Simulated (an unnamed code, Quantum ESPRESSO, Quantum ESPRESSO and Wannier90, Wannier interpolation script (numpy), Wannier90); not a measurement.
# Fe: intrinsic Hall effects

How large a transverse current does the Berry curvature of Fe drive, and how does it follow the filling?

Calculated with Quantum ESPRESSO and Wannier90; PBE, plane waves, spinors with spin–orbit coupling; Wannier interpolation.

**What experiment says.** Anomalous Hall conductivity: 1032 S/cm (counted along the magnetisation); bulk iron, as quoted in X. Wang, D. Vanderbilt, J. R. Yates and I. Souza, arXiv:0708.0858 (2007), Table II.

## (1) Set-up

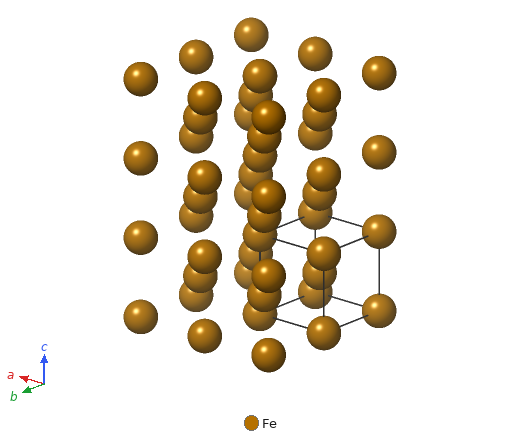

Start, viewed from a free direction; iron orange. 2×2×3 cells are drawn. This picture shows the conventional cell, with its axes. Some periodic images of atoms are drawn too.

Coordinates:

```cif
data_structure
_symmetry_space_group_name_H-M 'Im-3m'
_symmetry_Int_Tables_number 229
_cell_length_a 2.8403
_cell_length_b 2.8403
_cell_length_c 2.8403
_cell_angle_alpha 90.000
_cell_angle_beta 90.000
_cell_angle_gamma 90.000
_cell_volume 22.91
loop_
_atom_site_label
_atom_site_type_symbol
_atom_site_symmetry_multiplicity
_atom_site_Wyckoff_symbol
_atom_site_fract_x
_atom_site_fract_y
_atom_site_fract_z
_atom_site_occupancy
Fe1 Fe 2 a 0.00000 0.00000 0.00000 1
```

The cell is taken from the Crystallography Open Database. 

## (2) Self-consistent run

Without spin–orbit coupling the anomalous Hall conductivity of a collinear magnet vanishes, so the run uses two-component states. It also sets the energy scale for the windows of the Wannier step. With the coupling on, the direction of the moments lowers the symmetry and decides which components may be finite.

Starting order: parallel moments, majority spin along (0.00, 0.00, 1.00).

The input, scf.in:

```
&control
  calculation = 'scf', prefix = 'w', outdir = './tmp', pseudo_dir = './pseudo'
/
&system
  ibrav = 0, nat = 1, ntyp = 1
  ecutwfc = 77
  occupations = 'smearing', smearing = 'fd', degauss = 0.003675
  nbnd = 29
  noncolin = .true., lspinorb = .true.
  starting_magnetization(1) = 0.262, angle1(1) = 0.0000, angle2(1) = 0.0000
/
&electrons
  conv_thr = 1e-09, mixing_beta = 0.4, mixing_mode = 'plain', electron_maxstep = 100
/
CELL_PARAMETERS angstrom
 -1.42016333 1.42016333 1.42016333
 1.42016333 -1.42016333 1.42016333
 1.42016333 1.42016333 -1.42016333
ATOMIC_SPECIES
 Fe 1.0 Fe.upf
ATOMIC_POSITIONS crystal
 Fe 0.00000000 0.00000000 0.00000000
K_POINTS automatic
 10 10 10 0 0 0
```

The run is started by

```
$ OMP_NUM_THREADS=1 mpirun -n 16 pw.x -nk 8 -in scf.in > scf.out
```

Log:

```text
[excerpt: banner, timings and solver notes left out]
Program PWSCF v.7.5 starts
     bravais-lattice index     =            0
     lattice parameter (alat)  =       4.6483  a.u.
     unit-cell volume          =      77.3164 (a.u.)^3
     number of atoms/cell      =            1
     number of atomic types    =            1
     number of electrons       =        16.00
     number of Kohn-Sham states=           29
     kinetic-energy cutoff     =      77.0000  Ry
     charge density cutoff     =     308.0000  Ry
     scf convergence threshold =      1.0E-09
     mixing beta               =       0.4000
     number of iterations used =            8  plain     mixing
     Exchange-correlation= PBE
                           (   1   4   3   4   0   0   0)
     Noncollinear calculation with spin-orbit
     celldm(1)=   4.648339  celldm(2)=   0.000000  celldm(3)=   0.000000
     celldm(4)=   0.000000  celldm(5)=   0.000000  celldm(6)=   0.000000
     crystal axes: (cart. coord. in units of alat)
               a(1) = (  -0.577350   0.577350   0.577350 )
               a(2) = (   0.577350  -0.577350   0.577350 )
               a(3) = (   0.577350   0.577350  -0.577350 )
     reciprocal axes: (cart. coord. in units 2 pi/alat)
               b(1) = ( -0.000000  0.866025  0.866025 )
               b(2) = (  0.866025 -0.000000  0.866025 )
               b(3) = (  0.866025  0.866025  0.000000 )
     PseudoPot. # 1 for Fe read from file:
     ./pseudo/Fe.upf
     Pseudo is Norm-conserving + core correction, Zval = 16.0
     Generated using ONCVPSP code by D. R. Hamann
     atomic species   valence    mass     pseudopotential
     Fe               16.00     1.00000     Fe( 1.00)
     16 Sym. Ops., with inversion, found
   Cartesian axes
     site n.     atom                  positions (alat units)
         1        Fe     tau(   1) = (   0.0000000   0.0000000   0.0000000  )
     number of k points=   102  Fermi-Dirac smearing, width (Ry)=  0.0037
     Number of k-points >= 100: set verbosity='high' to print them.
     Dense  grid:     7011 G-vectors     FFT dimensions: (  25,  25,  25)
     Estimated max dynamical RAM per process >      17.28 MB
     Estimated total dynamical RAM >     228.58 MB
     Generating pointlists ...
     new r_m :   0.4125 (alat units)  1.9174 (a.u.) for type    1
     Initial potential from superposition of free atoms
     starting charge      15.9996, renormalised to      16.0000
 ==============================================================================
[... cut ...]
     iteration # 12     ecut=    77.00 Ry     beta= 0.40
     total energy              =    -250.64259177 Ry
     estimated scf accuracy    <       0.00000007 Ry
     total magnetization       =    -0.00    -0.00     2.17 Bohr mag/cell
     absolute magnetization    =     2.33 Bohr mag/cell
     iteration # 13     ecut=    77.00 Ry     beta= 0.40
     total energy              =    -250.64259181 Ry
     estimated scf accuracy    <          4.0E-09 Ry
     total magnetization       =    -0.00    -0.00     2.17 Bohr mag/cell
     absolute magnetization    =     2.33 Bohr mag/cell
     iteration # 14     ecut=    77.00 Ry     beta= 0.40
 ==============================================================================
     atom number    1 relative position :    0.0000   0.0000   0.0000
     charge :    14.393819  (integrated on a sphere of radius 0.412)
     magnetization :         -0.000000   -0.000000    2.241824
     magnetization/charge:   -0.000000   -0.000000    0.155749
     polar coord.: r, theta, phi [deg] :     2.241824    0.000000  360.000000
 ==============================================================================
     End of self-consistent calculation
     Number of k-points >= 100: set verbosity='high' to print the bands.
     the Fermi energy is    18.3379 ev
!    total energy              =    -250.64259182 Ry
     estimated scf accuracy    <          7.4E-11 Ry
     smearing contrib. (-TS)   =      -0.00058479 Ry
     internal energy E=F+TS    =    -250.64200703 Ry
     The total energy is F=E-TS. E is the sum of the following terms:
     one-electron contribution =    -102.96547588 Ry
     hartree contribution      =      61.44827582 Ry
     xc contribution           =     -35.55158561 Ry
     ewald contribution        =    -173.57322136 Ry
     total magnetization       =    -0.00    -0.00     2.17 Bohr mag/cell
     absolute magnetization    =     2.33 Bohr mag/cell
     convergence has been achieved in  14 iterations
     XML data file, charge density, pseudopotentials, collected wavefunctions
     Called by init_run:
     Called by electrons:
     Called by c_bands:
     Called by *egterg:
     Called by h_psi:
                                        0.00s GPU  (     636 calls)
     General routines
     Parallel routines
=------------------------------------------------------------------------------=
   JOB DONE.
=------------------------------------------------------------------------------=
=------------------------------------------------------------------------------=
   JOB DONE.
=------------------------------------------------------------------------------=
```

Elapsed: 16 s, on 16 MPI ranks of Arm Neoverse N1, shared host.

This step gave:

* Fermi energy: 18.34 eV
* magnetization: 0, 0, 2.17 μB
* absolute magnetization: 2.33 μB

Spin moment in the sphere by atom:

```
atom  x (μB)  y (μB)  z (μB)  size
 Fe1    0.00    0.00    2.24  2.24
```

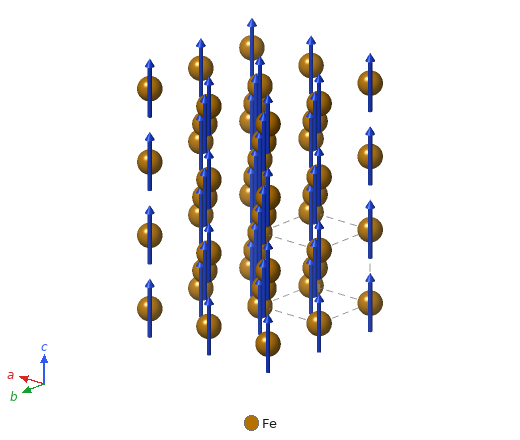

Spin moment in the sphere as arrows, the longest 2.24 μB. 2×2×3 conventional cells are drawn. Some periodic images of atoms are drawn too.

The run ends ferromagnetic, in the typed pattern.

## (3) Reference path

A path that lies mostly off the mesh serves as the test of the interpolation.

The input, bands.in:

```
&control
  calculation = 'bands', prefix = 'w', outdir = './tmp', pseudo_dir = './pseudo', verbosity = 'low'
/
&system
  ibrav = 0, nat = 1, ntyp = 1
  ecutwfc = 77
  occupations = 'smearing', smearing = 'fd', degauss = 0.003675
  nbnd = 29
  noncolin = .true., lspinorb = .true.
  starting_magnetization(1) = 0.262, angle1(1) = 0.0000, angle2(1) = 0.0000
/
&electrons
  conv_thr = 1e-09, mixing_beta = 0.4, mixing_mode = 'plain', electron_maxstep = 100, diago_full_acc = .true.
/
CELL_PARAMETERS angstrom
 -1.42016333 1.42016333 1.42016333
 1.42016333 -1.42016333 1.42016333
 1.42016333 1.42016333 -1.42016333
ATOMIC_SPECIES
 Fe 1.0 Fe.upf
ATOMIC_POSITIONS crystal
 Fe 0.00000000 0.00000000 0.00000000
K_POINTS crystal_b
6
 0.00000000 0.00000000 0.00000000 10
 0.50000000 -0.50000000 0.50000000 10
 0.00000000 -0.00000000 0.50000000 10
 0.00000000 0.00000000 0.00000000 10
 0.25000000 0.25000000 0.25000000 10
 0.50000000 -0.50000000 0.50000000 10
```

The run is started by

```
$ OMP_NUM_THREADS=1 mpirun -n 16 pw.x -nk 8 -in bands.in > bands.out
```

Log:

```text
[excerpt: banner, timings and solver notes left out]
[banner, memory and clock lines left out]
     bravais-lattice index     =            0
     lattice parameter (alat)  =       4.6483  a.u.
     unit-cell volume          =      77.3164 (a.u.)^3
     number of atoms/cell      =            1
     number of atomic types    =            1
     number of electrons       =        16.00
     number of Kohn-Sham states=           29
     kinetic-energy cutoff     =      77.0000  Ry
     charge density cutoff     =     308.0000  Ry
     Exchange-correlation= PBE
[...]
20.7332  20.7706  27.8208  27.9036  28.0972  28.2191  28.2489  28.4160
    34.3700  34.3764  35.3735  35.3783  39.4396
          k = 0.0000 0.8660 0.0000 (   856 PWs)   bands (ev):
   -69.5078 -67.0150 -36.4852 -36.0438 -35.3110 -33.5166 -33.0737 -32.7239
    13.4884  13.4886  15.4383  15.4389  18.3980  18.4329  18.4677  20.7679
    20.8039  20.8392  28.0430  28.0881  28.2729  28.3447  28.3889  28.4234
    33.8906  33.8910  35.0048  35.0050  38.9659
     XML data file, pseudopotentials, collected wavefunctions
                                        0.00s GPU  (     408 calls)
                                        0.00s GPU  (     408 calls)
```

The job ended after 5.3 s (16 MPI ranks; 77 s of CPU time).

## (4) Non-self-consistent run

This interface needs every point of a uniform mesh, without symmetry, and many empty states for the outer window.

The input, nscf.in:

```
&control
  calculation = 'nscf', prefix = 'w', outdir = './tmp', pseudo_dir = './pseudo', verbosity = 'low'
/
&system
  ibrav = 0, nat = 1, ntyp = 1
  ecutwfc = 77
  occupations = 'smearing', smearing = 'fd', degauss = 0.003675
  nbnd = 46
  noncolin = .true., lspinorb = .true.
  starting_magnetization(1) = 0.262, angle1(1) = 0.0000, angle2(1) = 0.0000
  nosym = .true., noinv = .true.
/
&electrons
  conv_thr = 1e-09, mixing_beta = 0.4, mixing_mode = 'plain', electron_maxstep = 100, diago_full_acc = .true.
/
CELL_PARAMETERS angstrom
 -1.42016333 1.42016333 1.42016333
 1.42016333 -1.42016333 1.42016333
 1.42016333 1.42016333 -1.42016333
ATOMIC_SPECIES
 Fe 1.0 Fe.upf
ATOMIC_POSITIONS crystal
 Fe 0.00000000 0.00000000 0.00000000
K_POINTS crystal
343
 0.0000000000 0.0000000000 0.0000000000 0.00291545
 0.0000000000 0.0000000000 0.1428571429 0.00291545
 0.0000000000 0.0000000000 0.2857142857 0.00291545
 ... (the rest of the uniform mesh)
```

The run is started by

```
$ OMP_NUM_THREADS=1 mpirun -n 16 pw.x -nk 8 -in nscf.in > nscf.out
```

Log:

```text
[excerpt: banner, timings and solver notes left out]
[banner, memory and clock lines left out]
     bravais-lattice index     =            0
     lattice parameter (alat)  =       4.6483  a.u.
     unit-cell volume          =      77.3164 (a.u.)^3
     number of atoms/cell      =            1
     number of atomic types    =            1
     number of electrons       =        16.00
     number of Kohn-Sham states=           46
     kinetic-energy cutoff     =      77.0000  Ry
     charge density cutoff     =     308.0000  Ry
[...]
new r_m :   0.4125 (alat units)  1.9174 (a.u.) for type    1
     The potential is recalculated from file :
     ./tmp/w.save/charge-density
     Starting wfcs are   20 randomized atomic wfcs +   26 random wfcs
     Band Structure Calculation
     End of band structure calculation
     Number of k-points >= 100: set verbosity='high' to print the bands.
     the Fermi energy is    18.3928 ev
     (compare with:    18.3379 eV, computed in scf)
     XML data file, pseudopotentials, collected wavefunctions
                                        0.00s GPU  (    1315 calls)
                                        0.00s GPU  (    1315 calls)
```

Elapsed: 38 s, on 16 MPI ranks; 9.7 min of CPU time.

## (5) The interface to Wannier90

Overlaps between neighbouring points give spreads and the position operator; the spin matrices serve the spin current.

The input, pw2wan.in:

```
&inputpp
  outdir = './tmp', prefix = 'w', seedname = 'w'
  write_mmn = .true., write_amn = .true., write_spn = .true., spn_formatted = .true., write_uHu = .true.
/
```

The run is started by

```
$ OMP_NUM_THREADS=1 mpirun -n 16 pw2wannier90.x -in pw2wan.in > pw2wannier90.out
```

Log:

```text
[excerpt: banner, timings and solver notes left out]
[banner, memory and clock lines left out]
     Reading nscf_save data
     ./tmp/w.save/
     IMPORTANT: XC functional enforced from input :
     Exchange-correlation= PBE
                           (   1   4   3   4   0   0   0)
     Any further DFT definition will be discarded
     Please, verify this is what you really want
     Reading collected, re-writing distributed wavefunctions
      Spin CASE ( non-collinear )
  Wannier mode is: standalone
  -----------------
  *** Reading nnkp
  -----------------
[...]
0.000000    0.000000    0.000000  0  1  1    1.000000
    0.000000    0.000000    0.000000  1  1  1    1.000000
[... cut ...]
  MMN calculated
  ------------------
  *** Compute  Spin
  ------------------
  Number of local k points =      343
     341     342     343
  SPIN calculated
  ----------------
  *** Compute Orb
  ----------------
  *** Compute  uHu
  Number of local k points =      343
     341     342     343
  uHu calculated
  *** SHC terms are not computed
  ----------------
  *** Write bands
  ----------------
  *** Plot info is not printed
  *** Parity info is not printed
  ------------
  *** Stop pp
  ------------
     Internal routines:
     Internal routines:
```

The job ended after 70 s (16 MPI ranks; 19 min of CPU time).

## (6) Wannier90

The subspace is chosen for smoothness across the zone with the frozen states kept; with no localisation steps the functions are the projections of the trial orbitals on that subspace.

The input, w.win:

```
num_wann = 18
num_bands = 38
exclude_bands = 1-8
dis_win_max = 70.02
dis_froz_max = 21.34
dis_num_iter = 100
dis_conv_tol = 1e-7
dis_mix_ratio = 0.8
num_iter = 0
conv_tol = 1e-6
conv_window = 4
num_print_cycles = 50
guiding_centres = true
spinors = true
spn_formatted = true
write_u_matrices = true
begin projections
f=0.000000,0.000000,0.000000:s;p;d
end projections
begin unit_cell_cart
ang
 -1.42016333 1.42016333 1.42016333
 1.42016333 -1.42016333 1.42016333
 1.42016333 1.42016333 -1.42016333
end unit_cell_cart
begin atoms_frac
Fe 0.00000000 0.00000000 0.00000000
end atoms_frac
mp_grid = 7 7 7
begin kpoints
 0.0000000000 0.0000000000 0.0000000000
 0.0000000000 0.0000000000 0.1428571429
 0.0000000000 0.0000000000 0.2857142857
 ... (the rest of the uniform mesh)
end kpoints
```

The run is started by

```
$ OMP_NUM_THREADS=1 mpirun -n 16 wannier90.x w > wannier90.out
```

Log:

```text
[excerpt: banners, tables of k-points and intermediate centres left out]
                                    SYSTEM
                                    ------
                              Lattice Vectors (Ang)
                    a_1    -1.420163   1.420163   1.420163
                    a_2     1.420163  -1.420163   1.420163
                    a_3     1.420163   1.420163  -1.420163
                   Unit Cell Volume:      11.45710  (Ang^3)
                        Reciprocal-Space Vectors (Ang^-1)
                    b_1     0.000000   2.212135   2.212135
                    b_2     2.212135   0.000000   2.212135
                    b_3     2.212135   2.212135   0.000000
 *----------------------------------------------------------------------------*
 |   Site       Fractional Coordinate          Cartesian Coordinate (Ang)     |
 +----------------------------------------------------------------------------+
 | fe   1   0.00000   0.00000   0.00000   |    0.00000   0.00000   0.00000    |
 *----------------------------------------------------------------------------*
                                ------------
                                K-POINT GRID
                                ------------
             Grid size =  7 x  7 x  7      Total points =  343
 *---------------------------------- MAIN ------------------------------------*
 |  Number of Wannier Functions               :                18             |
 |  Number of Objective Wannier Functions     :                18             |
 |  Number of input Bloch states              :                38             |
 |  Output verbosity (1=low, 5=high)          :                 1             |
[... cut ...]
 |  Iter     Omega_I(i-1)      Omega_I(i)      Delta (frac.)    Time   |<-- DIS
 +---------------------------------------------------------------------+<-- DIS
[... further iterations ...]
             <<<      Delta < 1.000E-07  over  3 iterations     >>>
             <<< Disentanglement convergence criteria satisfied >>>
        Final Omega_I     9.91614854 (Ang^2)
 +----------------------------------------------------------------------------+
 Writing checkpoint file w.chk... done
 *------------------------------- WANNIERISE ---------------------------------*
[... further iterations ...]
 | Iter  Delta Spread     RMS Gradient      Spread (Ang^2)  |<-- CONV
 +--------------------------------------------------------------------+<-- CONV
 Initial State
      0     0.181E+02     0.0000000000       18.1005102925  <-- CONV
 Final State
  WF centre and spread    1  (  0.000000, -0.000000,  0.000000 )     1.60526903
  WF centre and spread    2  ( -0.000000,  0.000000, -0.000000 )     1.64049531
  WF centre and spread    3  (  0.000000, -0.000000,  0.000000 )     1.56059550
  WF centre and spread    4  ( -0.000000,  0.000000, -0.000000 )     1.59184971
  WF centre and spread    5  ( -0.000000, -0.000000, -0.000000 )     1.56060219
  WF centre and spread    6  (  0.000000, -0.000000, -0.000000 )     1.59185705
  WF centre and spread    7  (  0.000000, -0.000000, -0.000000 )     1.56060219
  WF centre and spread    8  ( -0.000000, -0.000000, -0.000000 )     1.59185705
  WF centre and spread    9  ( -0.000000, -0.000000,  0.000000 )     0.51531680
  WF centre and spread   10  (  0.000000, -0.000000, -0.000000 )     0.57643687
  WF centre and spread   11  (  0.000000,  0.000000, -0.000000 )     0.52175247
  WF centre and spread   12  ( -0.000000,  0.000000, -0.000000 )     0.54953351
  WF centre and spread   13  ( -0.000000,  0.000000, -0.000000 )     0.52175247
  WF centre and spread   14  (  0.000000,  0.000000,  0.000000 )     0.54953351
  WF centre and spread   15  ( -0.000000, -0.000000, -0.000000 )     0.51532202
  WF centre and spread   16  (  0.000000, -0.000000, -0.000000 )     0.57644245
  WF centre and spread   17  (  0.000000, -0.000000,  0.000000 )     0.52176008
  WF centre and spread   18  ( -0.000000, -0.000000, -0.000000 )     0.54953209
  Sum of centres and spreads ( -0.000000, -0.000000,  0.000000 )    18.10051029
         Spreads (Ang^2)       Omega I      =     9.916148539
        ================       Omega D      =     0.000009662
                               Omega OD     =     8.184352092
    Final Spread (Ang^2)       Omega Total  =    18.100510293
 Writing checkpoint file w.chk... done
 *---------------------------------------------------------------------------*
 |                               PLOTTING                                    |
 *---------------------------------------------------------------------------*
 All done: wannier90 exiting
```

Numbers from this step:

* gauge-invariant spread: 9.916 Å²
* diagonal spread: 9.66e-6 Å²
* off-diagonal spread: 8.184 Å²
* total spread: 18.10 Å²

(Part 1 of 4 ends here.)

[Logs and program files are shortened in this print: banners, set-up blocks, solver, clock and traceback lines can be left out without a mark of their own.]

[Logs are printed without paths, hosts, clocks, repeated set-up lines and the standing remarks that a program may print on its own settings, such as how far it seeks lower states.]

[Hosts, paths, dates, database ids (printed as entryN), source tags and the programs' standing remarks are cut or masked in the printed files.]

[Where a cell is said to come from a database of computed structures, the database is the Materials Project.]

[Lattice constants of own cells that a recipe calls measured were typed without a cited source.]
